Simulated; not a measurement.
# GeO₂ (triplet): PBE, revPBE, r2SCAN, PBE0, B3LYP over vertical spin and charge gaps and displaced geometries, cc-pVDZ

How well do these functionals follow the top wave-function level for GeO₂ (triplet) over vertical spin and charge gaps and displaced geometries?

The runs use an electronic-structure code, Gaussian basis; cc-pVDZ, all electrons in the functionals.

To be run: PBE, revPBE, r2SCAN, PBE0, B3LYP, at charge 0, triplet; charge 0, singlet; charge 0, quintet; charge 1, doublet; charge 1, quartet; displaced geometry v1; displaced geometry v2 (not every functional at every point).

21 further runs of the same task are left out: 9 that didn't finish, 12 set aside as unsound or not needed.

### 1 What is computed

The geometry is a PBE0/def2-TZVP stationary point (not a proven minimum). No spin-orbit coupling is included. The filled d shell of Ge may be among the frozen orbitals whatever the setting's name suggests; the logs give the count.

3 atoms, charge 0, spin multiplicity 3.

Atoms are counted from 1 here; the program's logs count them from 0.

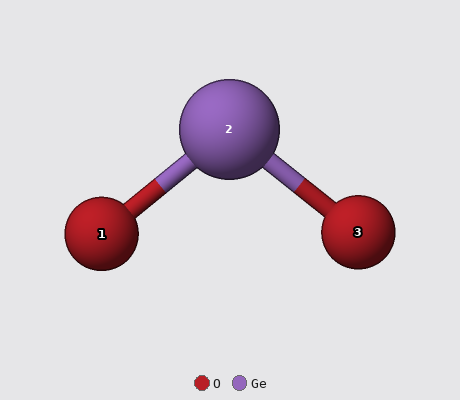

The geometry (oxygen red, germanium purple); atoms are numbered from 1 in the order of the file.

No dispersion term is added. B3LYP takes the VWN-RPA correlation.

The geometry shown and the zero of energy belong to the point charge 0, triplet. The yardstick, UCCSD(T), and other wave-function levels (R restricted, U unrestricted, valence and pair active spaces) come from earlier runs.

### 2 PBE, charge 0, triplet

File in.yaml:

```yaml
crystal:
  periodic: [false, false, false]
  atoms:
    - {symbol: O, position_ang: [0.000000, -0.757817, 1.351907]}
    - {symbol: Ge, position_ang: [0.000000, 0.333827, 0.000000]}
    - {symbol: O, position_ang: [0.000000, -0.757817, -1.351907]}
basis:
  gaussian: {orbitals: cc-pVDZ}
magnetization: {spin_polarized: true, initial_magnetization: 2}
hamiltonian: {xc: {name: PBE}}
output: {orbitals: {seedname: orbitals}}
```

Run with:

```
$ dft run in.yaml --threads 1 --pin off --events-out ev --progress --plain --max-ram 2393MiB
```

The program printed, cut to the lines that bear on the results:

```text
Functional definition: PBE
  name "PBE"
  cite "Perdew, Burke & Ernzerhof, Phys. Rev. Lett. 77, 3865 (1996) doi:10.1103/PhysRevLett.77.3865"
  parent pbe
[...]
645 factors; their error is unknown
[...]
mean field -60596.11112862 eV, -2226.8660104573 hartree, gradient 9.2e-6 eV, S^2 2.008368; 11 other end points of the search recorded, 0 dependent functions left out
reference -60596.11115212 eV, -2226.8660113212 hartree; 25, 23 occupied and 30, 32 virtual orbitals, 645 factors
Total energy: -60596.11115212 eV, -2226.8660113212 hartree
```

Run time: 8.5 s. Hardware: 1 thread of Arm Neoverse V1, shared host.

From the report: ⟨S²⟩ of the determinant 2.008 (pure triplet: 2.00).

### 3 PBE, charge 0, singlet

Changes to in.yaml since step 2:

```diff
@@ -8,3 +8,3 @@
   gaussian: {orbitals: cc-pVDZ}
-magnetization: {spin_polarized: true, initial_magnetization: 2}
+magnetization: {spin_polarized: true, initial_magnetization: 0}
 hamiltonian: {xc: {name: PBE}}
```

Same command.

The program printed, cut to the lines that bear on the results:

```text
Functional definition: PBE
  name "PBE"
  cite "Perdew, Burke & Ernzerhof, Phys. Rev. Lett. 77, 3865 (1996) doi:10.1103/PhysRevLett.77.3865"
  parent pbe
[...]
645 factors; their error is unknown
[...]
mean field -60595.99848097 eV, -2226.8618707325 hartree, gradient 1.8e-5 eV, S^2 0.861858; 19 other end points of the search recorded, 0 dependent functions left out
reference -60595.99850488 eV, -2226.8618716115 hartree; 24, 24 occupied and 31, 31 virtual orbitals, 645 factors
Total energy: -60595.99850488 eV, -2226.8618716115 hartree
```

Wall time 22 s (1 thread of Arm Neoverse V1, shared host).

From the report: ⟨S²⟩ of the determinant 0.862 (pure singlet: 0.00). The determinant is far from a pure spin state, so its energy mixes those of several spin states (harmless only where they are near-degenerate, as at dissociation).

From charge 0, triplet: +10.9 kJ/mol.

### 4 PBE, charge 0, quintet

Changes to in.yaml since step 3:

```diff
@@ -8,3 +8,3 @@
   gaussian: {orbitals: cc-pVDZ}
-magnetization: {spin_polarized: true, initial_magnetization: 0}
+magnetization: {spin_polarized: true, initial_magnetization: 4}
 hamiltonian: {xc: {name: PBE}}
```

Launched as before.

The program printed, cut to the lines that bear on the results:

```text
Functional definition: PBE
  name "PBE"
  cite "Perdew, Burke & Ernzerhof, Phys. Rev. Lett. 77, 3865 (1996) doi:10.1103/PhysRevLett.77.3865"
  parent pbe
[...]
645 factors; their error is unknown
[...]
mean field -60592.02170094 eV, -2226.7157267623 hartree, gradient 1.4e-5 eV, S^2 6.008193; 15 other end points of the search recorded, 0 dependent functions left out
reference -60592.02172857 eV, -2226.7157277774 hartree; 26, 22 occupied and 29, 33 virtual orbitals, 645 factors
Total energy: -60592.02172857 eV, -2226.7157277774 hartree
```

Run time: 14 s. Hardware: 1 thread of Arm Neoverse V1, shared host.

From the report: ⟨S²⟩ of the determinant 6.008 (pure quintet: 6.00).

From charge 0, triplet: +394.6 kJ/mol.

### 5 PBE, charge 1, doublet

Changes to in.yaml since step 4:

```diff
@@ -8,3 +8,4 @@
   gaussian: {orbitals: cc-pVDZ}
-magnetization: {spin_polarized: true, initial_magnetization: 4}
+total_charge: 1
+magnetization: {spin_polarized: true, initial_magnetization: 1}
 hamiltonian: {xc: {name: PBE}}
```

Launched as before.

The program printed, cut to the lines that bear on the results:

```text
Functional definition: PBE
  name "PBE"
  cite "Perdew, Burke & Ernzerhof, Phys. Rev. Lett. 77, 3865 (1996) doi:10.1103/PhysRevLett.77.3865"
  parent pbe
[...]
645 factors; their error is unknown
[...]
mean field -60585.33119129 eV, -2226.4698550674 hartree, gradient 6.5e-6 eV, S^2 1.009648; 19 other end points of the search recorded, 0 dependent functions left out
reference -60585.33121498 eV, -2226.4698559380 hartree; 24, 23 occupied and 31, 32 virtual orbitals, 645 factors
Total energy: -60585.33121498 eV, -2226.4698559380 hartree
```

Wall time 22 s (1 thread of Arm Neoverse V1, shared host).

From the report: ⟨S²⟩ of the determinant 1.010 (pure doublet: 0.75).

From charge 0, triplet: +1040.1 kJ/mol.

### 6 PBE, charge 1, quartet

Changes to in.yaml since step 5:

```diff
@@ -9,3 +9,3 @@
 total_charge: 1
-magnetization: {spin_polarized: true, initial_magnetization: 1}
+magnetization: {spin_polarized: true, initial_magnetization: 3}
 hamiltonian: {xc: {name: PBE}}
```

Same command.

The program printed, cut to the lines that bear on the results:

```text
Functional definition: PBE
  name "PBE"
  cite "Perdew, Burke & Ernzerhof, Phys. Rev. Lett. 77, 3865 (1996) doi:10.1103/PhysRevLett.77.3865"
  parent pbe
[...]
645 factors; their error is unknown
[...]
mean field -60585.16125836 eV, -2226.4636101474 hartree, gradient 1.5e-5 eV, S^2 3.776663; 14 other end points of the search recorded, 0 dependent functions left out
reference -60585.16128184 eV, -2226.4636110105 hartree; 25, 22 occupied and 30, 33 virtual orbitals, 645 factors
Total energy: -60585.16128184 eV, -2226.4636110105 hartree
```

Wall time 14 s (1 thread of Arm Neoverse V1, shared host).

From the report: ⟨S²⟩ of the determinant 3.777 (pure quartet: 3.75).

From charge 0, triplet: +1056.5 kJ/mol.

### 7 PBE, displaced geometry v1

File in.yaml:

```yaml
crystal:
  periodic: [false, false, false]
  atoms:
    - {symbol: O, position_ang: [-0.006628, -0.753211, 1.367870]}
    - {symbol: Ge, position_ang: [-0.007461, 0.322291, 0.004810]}
    - {symbol: O, position_ang: [0.040503, -0.710043, -1.389710]}
basis:
  gaussian: {orbitals: cc-pVDZ}
magnetization: {spin_polarized: true, initial_magnetization: 2}
hamiltonian: {xc: {name: PBE}}
output: {orbitals: {seedname: orbitals}}
```

The command is unchanged.

The program printed, cut to the lines that bear on the results:

```text
Functional definition: PBE
  name "PBE"
  cite "Perdew, Burke & Ernzerhof, Phys. Rev. Lett. 77, 3865 (1996) doi:10.1103/PhysRevLett.77.3865"
  parent pbe
[...]
645 factors; their error is unknown
[...]
mean field -60596.11818420 eV, -2226.8662697452 hartree, gradient 8.9e-6 eV, S^2 2.008281; 6 other end points of the search recorded, 0 dependent functions left out
reference -60596.11820778 eV, -2226.8662706119 hartree; 25, 23 occupied and 30, 32 virtual orbitals, 645 factors
Total energy: -60596.11820778 eV, -2226.8662706119 hartree
```

It took 7.5 s on 1 thread of Arm Neoverse V1, shared host.

From the report: ⟨S²⟩ of the determinant 2.008 (pure triplet: 2.00).

From charge 0, triplet: -0.7 kJ/mol.

### 8 PBE, displaced geometry v2

File in.yaml:

```yaml
crystal:
  periodic: [false, false, false]
  atoms:
    - {symbol: O, position_ang: [0.127949, -0.759952, 1.343337]}
    - {symbol: Ge, position_ang: [-0.036925, 0.340065, 0.003023]}
    - {symbol: O, position_ang: [0.039696, -0.784002, -1.357064]}
basis:
  gaussian: {orbitals: cc-pVDZ}
magnetization: {spin_polarized: true, initial_magnetization: 2}
hamiltonian: {xc: {name: PBE}}
output: {orbitals: {seedname: orbitals}}
```

Launched as before.

The program printed, cut to the lines that bear on the results:

```text
Functional definition: PBE
  name "PBE"
  cite "Perdew, Burke & Ernzerhof, Phys. Rev. Lett. 77, 3865 (1996) doi:10.1103/PhysRevLett.77.3865"
  parent pbe
[...]
645 factors; their error is unknown
[...]
mean field -60596.11405467 eV, -2226.8661179879 hartree, gradient 7.3e-6 eV, S^2 2.008882; 8 other end points of the search recorded, 0 dependent functions left out
reference -60596.11407811 eV, -2226.8661188491 hartree; 25, 23 occupied and 30, 32 virtual orbitals, 645 factors
Total energy: -60596.11407811 eV, -2226.8661188491 hartree
```

It took 6.5 s on 1 thread of Arm Neoverse V1, shared host.

From the report: ⟨S²⟩ of the determinant 2.009 (pure triplet: 2.00).

From charge 0, triplet: -0.3 kJ/mol.

### 9 revPBE, charge 0, triplet

File in.yaml:

```yaml
crystal:
  periodic: [false, false, false]
  atoms:
    - {symbol: O, position_ang: [0.000000, -0.757817, 1.351907]}
    - {symbol: Ge, position_ang: [0.000000, 0.333827, 0.000000]}
    - {symbol: O, position_ang: [0.000000, -0.757817, -1.351907]}
basis:
  gaussian: {orbitals: cc-pVDZ}
magnetization: {spin_polarized: true, initial_magnetization: 2}
hamiltonian: {xc: {name: revPBE}}
```

The command is unchanged.

The program printed, cut to the lines that bear on the results:

```text
Functional definition: revPBE
  name "revPBE"
  cite "Zhang & Yang, Phys. Rev. Lett. 80, 890 (1998) doi:10.1103/PhysRevLett.80.890"
  cite "Perdew, Burke & Ernzerhof, Phys. Rev. Lett. 77, 3865 (1996) doi:10.1103/PhysRevLett.77.3865"
[...]
645 factors; their error is unknown
[...]
mean field -60603.25188052 eV, -2227.1284282497 hartree, gradient 6.5e-6 eV, S^2 2.009070; 11 other end points of the search recorded, 0 dependent functions left out
reference -60603.25190971 eV, -2227.1284293222 hartree; 25, 23 occupied and 30, 32 virtual orbitals, 645 factors
Total energy: -60603.25190971 eV, -2227.1284293222 hartree
```

Wall time 8 s (1 thread of Arm Neoverse V1, shared host).

From the report: ⟨S²⟩ of the determinant 2.009 (pure triplet: 2.00).

### 10 revPBE, charge 1, quartet

Changes to in.yaml since step 9:

```diff
@@ -8,3 +8,4 @@
   gaussian: {orbitals: cc-pVDZ}
-magnetization: {spin_polarized: true, initial_magnetization: 2}
+total_charge: 1
+magnetization: {spin_polarized: true, initial_magnetization: 3}
 hamiltonian: {xc: {name: revPBE}}
```

Launched as before.

The program printed, cut to the lines that bear on the results:

```text
Functional definition: revPBE
  name "revPBE"
  cite "Zhang & Yang, Phys. Rev. Lett. 80, 890 (1998) doi:10.1103/PhysRevLett.80.890"
  cite "Perdew, Burke & Ernzerhof, Phys. Rev. Lett. 77, 3865 (1996) doi:10.1103/PhysRevLett.77.3865"
[...]
645 factors; their error is unknown
[...]
mean field -60592.38075953 eV, -2226.7289219219 hartree, gradient 1.4e-5 eV, S^2 3.778764; 14 other end points of the search recorded, 0 dependent functions left out
reference -60592.38078879 eV, -2226.7289229971 hartree; 25, 22 occupied and 30, 33 virtual orbitals, 645 factors
Total energy: -60592.38078879 eV, -2226.7289229971 hartree
```

Wall time 15 s (1 thread of Arm Neoverse V1, shared host).

From the report: ⟨S²⟩ of the determinant 3.779 (pure quartet: 3.75).

From charge 0, triplet: +1048.9 kJ/mol.

### 11 r2SCAN, charge 0, triplet

Changes to in.yaml since step 10:

```diff
@@ -8,4 +8,4 @@
   gaussian: {orbitals: cc-pVDZ}
-total_charge: 1
-magnetization: {spin_polarized: true, initial_magnetization: 3}
-hamiltonian: {xc: {name: revPBE}}
+magnetization: {spin_polarized: true, initial_magnetization: 2}
+hamiltonian: {xc: {name: r2SCAN}}
+output: {forces: true}
```

Same command.

The program printed:

```text
Functional definition: r2SCAN
  name "r2SCAN"
  cite "Furness, Kaplan, Ning, Perdew & Sun, J. Phys. Chem. Lett. 11, 8208 (2020) doi:10.1021/acs.jpclett.0c02405"
  cite "Furness, Kaplan, Ning, Perdew & Sun, J. Phys. Chem. Lett. 11, 9248 (2020) doi:10.1021/acs.jpclett.0c03077"
  parent r2scan
  parameter k0 = 0.174
  parameter k1 = 0.065
  parameter a1 = 4.9479
  exchange = r2scan_x(k0 = k0, k1 = k1, a1 = a1)
  correlation = r2scan_c
645 factors; their error is unknown
mean field evaluation 1: about -60598.6913 eV, gradient 4.1e1 eV
mean field evaluation 2: about -60539.2269 eV, gradient 1.1e2 eV
mean field evaluation 4: about -60606.2030 eV, gradient 5.6e0 eV
mean field evaluation 8: about -60606.3936 eV, gradient 3.2e-1 eV
mean field evaluation 16: about -60606.3734 eV, gradient 1.0e-4 eV
mean field evaluation 32: about -60605.5495 eV, gradient 5.2e0 eV
mean field -60606.37340488 eV, -2227.2431421540 hartree, gradient 1.8e-5 eV, S^2 2.018454; 7 other end points of the search recorded, 0 dependent functions left out
the calculation of the forces begins
reference -60606.37341271 eV, -2227.2431424416 hartree; 25, 23 occupied and 30, 32 virtual orbitals, 645 factors
Total energy: -60606.37341271 eV, -2227.2431424416 hartree
Atom 0 at     0.000000    -0.757817     1.351907 Å, force     0.000000    -0.149778     0.275718 eV/Å
Atom 1 at     0.000000     0.333827     0.000000 Å, force    -0.000000     0.299557    -0.000000 eV/Å
Atom 2 at     0.000000    -0.757817    -1.351907 Å, force     0.000000    -0.149778    -0.275718 eV/Å
Dipole moment:     0.000000     0.476634    -0.000000 e Å
```

It took 12 s on 1 thread of Arm Neoverse V1, shared host.

From the report: ⟨S²⟩ of the determinant 2.018 (pure triplet: 2.00).

### 12 r2SCAN, charge 0, singlet

Changes to in.yaml since step 11:

```diff
@@ -8,3 +8,3 @@
   gaussian: {orbitals: cc-pVDZ}
-magnetization: {spin_polarized: true, initial_magnetization: 2}
+magnetization: {spin_polarized: true, initial_magnetization: 0}
 hamiltonian: {xc: {name: r2SCAN}}
```

Launched as before.

The program printed:

```text
Functional definition: r2SCAN
  name "r2SCAN"
  cite "Furness, Kaplan, Ning, Perdew & Sun, J. Phys. Chem. Lett. 11, 8208 (2020) doi:10.1021/acs.jpclett.0c02405"
  cite "Furness, Kaplan, Ning, Perdew & Sun, J. Phys. Chem. Lett. 11, 9248 (2020) doi:10.1021/acs.jpclett.0c03077"
  parent r2scan
  parameter k0 = 0.174
  parameter k1 = 0.065
  parameter a1 = 4.9479
  exchange = r2scan_x(k0 = k0, k1 = k1, a1 = a1)
  correlation = r2scan_c
645 factors; their error is unknown
mean field evaluation 1: about -60587.4630 eV, gradient 6.1e1 eV
mean field evaluation 2: about -60430.8014 eV, gradient 1.7e2 eV
mean field evaluation 4: about -60601.1759 eV, gradient 2.1e1 eV
mean field evaluation 8: about -60605.4963 eV, gradient 3.2e0 eV
mean field evaluation 16: about -60605.5260 eV, gradient 5.1e-4 eV
mean field evaluation 32: about -60591.3399 eV, gradient 5.5e1 eV
mean field evaluation 64: about -60605.2473 eV, gradient 9.8e0 eV
mean field evaluation 96: about -60603.6087 eV, gradient 1.2e1 eV
mean field evaluation 128: about -60605.7557 eV, gradient 1.3e0 eV
mean field evaluation 160: about -60604.0014 eV, gradient 2.3e0 eV
mean field evaluation 192: about -60606.2476 eV, gradient 2.2e-5 eV
mean field -60606.24756464 eV, -2227.2385176105 hartree, gradient 2.2e-5 eV, S^2 0.940528; 20 other end points of the search recorded, 0 dependent functions left out
the calculation of the forces begins
reference -60606.24757263 eV, -2227.2385179042 hartree; 24, 24 occupied and 31, 31 virtual orbitals, 645 factors
Total energy: -60606.24757263 eV, -2227.2385179042 hartree
Atom 0 at     0.000000    -0.757817     1.351907 Å, force     0.000000     0.286101     0.592274 eV/Å
Atom 1 at     0.000000     0.333827     0.000000 Å, force    -0.000000    -0.572199     0.000003 eV/Å
Atom 2 at     0.000000    -0.757817    -1.351907 Å, force     0.000000     0.286098    -0.592277 eV/Å
Dipole moment:     0.000000     0.481933    -0.000001 e Å
```

Run time: 57 s. Hardware: 1 thread of Arm Neoverse V1, shared host.

From the report: ⟨S²⟩ of the determinant 0.941 (pure singlet: 0.00). The determinant is far from a pure spin state, so its energy mixes those of several spin states (harmless only where they are near-degenerate, as at dissociation).

From charge 0, triplet: +12.1 kJ/mol.

### 13 r2SCAN, charge 1, doublet

Changes to in.yaml since step 12:

```diff
@@ -8,3 +8,4 @@
   gaussian: {orbitals: cc-pVDZ}
-magnetization: {spin_polarized: true, initial_magnetization: 0}
+total_charge: 1
+magnetization: {spin_polarized: true, initial_magnetization: 1}
 hamiltonian: {xc: {name: r2SCAN}}
```

Same command.

The program printed:

```text
Functional definition: r2SCAN
  name "r2SCAN"
  cite "Furness, Kaplan, Ning, Perdew & Sun, J. Phys. Chem. Lett. 11, 8208 (2020) doi:10.1021/acs.jpclett.0c02405"
  cite "Furness, Kaplan, Ning, Perdew & Sun, J. Phys. Chem. Lett. 11, 9248 (2020) doi:10.1021/acs.jpclett.0c03077"
  parent r2scan
  parameter k0 = 0.174
  parameter k1 = 0.065
  parameter a1 = 4.9479
  exchange = r2scan_x(k0 = k0, k1 = k1, a1 = a1)
  correlation = r2scan_c
645 factors; their error is unknown
mean field evaluation 1: about -60568.7440 eV, gradient 7.4e1 eV
mean field evaluation 2: about -60385.8163 eV, gradient 1.8e2 eV
mean field evaluation 4: about -60592.9952 eV, gradient 2.0e1 eV
mean field evaluation 8: about -60595.4750 eV, gradient 1.2e0 eV
mean field evaluation 16: about -60595.4610 eV, gradient 2.3e-4 eV
mean field evaluation 32: about -60595.4511 eV, gradient 1.2e0 eV
mean field evaluation 64: about -60594.8024 eV, gradient 1.6e-2 eV
mean field evaluation 96: about -60594.3287 eV, gradient 6.3e0 eV
mean field -60595.46102771 eV, -2226.8421196895 hartree, gradient 8.3e-6 eV, S^2 1.316697; 10 other end points of the search recorded, 0 dependent functions left out
the calculation of the forces begins
reference -60595.46103575 eV, -2226.8421199853 hartree; 24, 23 occupied and 31, 32 virtual orbitals, 645 factors
Total energy: -60595.46103575 eV, -2226.8421199853 hartree
Atom 0 at     0.000000    -0.757817     1.351907 Å, force     0.000000     0.476575     0.501823 eV/Å
Atom 1 at     0.000000     0.333827     0.000000 Å, force    -0.000000    -0.953150     0.000000 eV/Å
Atom 2 at     0.000000    -0.757817    -1.351907 Å, force     0.000000     0.476575    -0.501823 eV/Å
Dipole moment:     0.000000     0.598015    -0.000000 e Å
```

Run time: 34 s. Hardware: 1 thread of Arm Neoverse V1, shared host.

From the report: ⟨S²⟩ of the determinant 1.317 (pure doublet: 0.75). The determinant is far from a pure spin state, so its energy mixes those of several spin states (harmless only where they are near-degenerate, as at dissociation).

From charge 0, triplet: +1052.9 kJ/mol.

### 14 r2SCAN, charge 1, quartet

Changes to in.yaml since step 13:

```diff
@@ -9,3 +9,3 @@
 total_charge: 1
-magnetization: {spin_polarized: true, initial_magnetization: 1}
+magnetization: {spin_polarized: true, initial_magnetization: 3}
 hamiltonian: {xc: {name: r2SCAN}}
```

Same command.

The program printed:

```text
Functional definition: r2SCAN
  name "r2SCAN"
  cite "Furness, Kaplan, Ning, Perdew & Sun, J. Phys. Chem. Lett. 11, 8208 (2020) doi:10.1021/acs.jpclett.0c02405"
  cite "Furness, Kaplan, Ning, Perdew & Sun, J. Phys. Chem. Lett. 11, 9248 (2020) doi:10.1021/acs.jpclett.0c03077"
  parent r2scan
  parameter k0 = 0.174
  parameter k1 = 0.065
  parameter a1 = 4.9479
  exchange = r2scan_x(k0 = k0, k1 = k1, a1 = a1)
  correlation = r2scan_c
645 factors; their error is unknown
mean field evaluation 1: about -60582.4752 eV, gradient 5.3e1 eV
mean field evaluation 2: about -60505.8525 eV, gradient 1.3e2 eV
mean field evaluation 4: about -60595.0353 eV, gradient 6.0e0 eV
mean field evaluation 8: about -60595.2367 eV, gradient 9.1e-2 eV
mean field evaluation 16: about -60595.2161 eV, gradient 4.1e-5 eV
mean field evaluation 32: about -60595.3058 eV, gradient 1.6e-5 eV
mean field evaluation 64: about -60582.4752 eV, gradient 5.3e1 eV
mean field evaluation 96: about -60593.4458 eV, gradient 6.2e0 eV
mean field evaluation 128: about -60593.6483 eV, gradient 1.6e-1 eV
mean field -60595.30580303 eV, -2226.8364152877 hartree, gradient 4.0e-8 eV, S^2 3.786660; 17 other end points of the search recorded, 0 dependent functions left out
the calculation of the forces begins
reference -60595.30581078 eV, -2226.8364155727 hartree; 25, 22 occupied and 30, 33 virtual orbitals, 645 factors
Total energy: -60595.30581078 eV, -2226.8364155727 hartree
Atom 0 at     0.000000    -0.757817     1.351907 Å, force    -0.000000    -1.242450     1.267554 eV/Å
Atom 1 at     0.000000     0.333827     0.000000 Å, force     0.000000     2.484901    -0.000000 eV/Å
Atom 2 at     0.000000    -0.757817    -1.351907 Å, force     0.000000    -1.242450    -1.267554 eV/Å
Dipole moment:     0.000000     0.400877    -0.000000 e Å
```

It took 62 s on 1 thread of Arm Neoverse V1, shared host.

From the report: ⟨S²⟩ of the determinant 3.787 (pure quartet: 3.75).

From charge 0, triplet: +1067.9 kJ/mol.

[end of part 1 of 3]
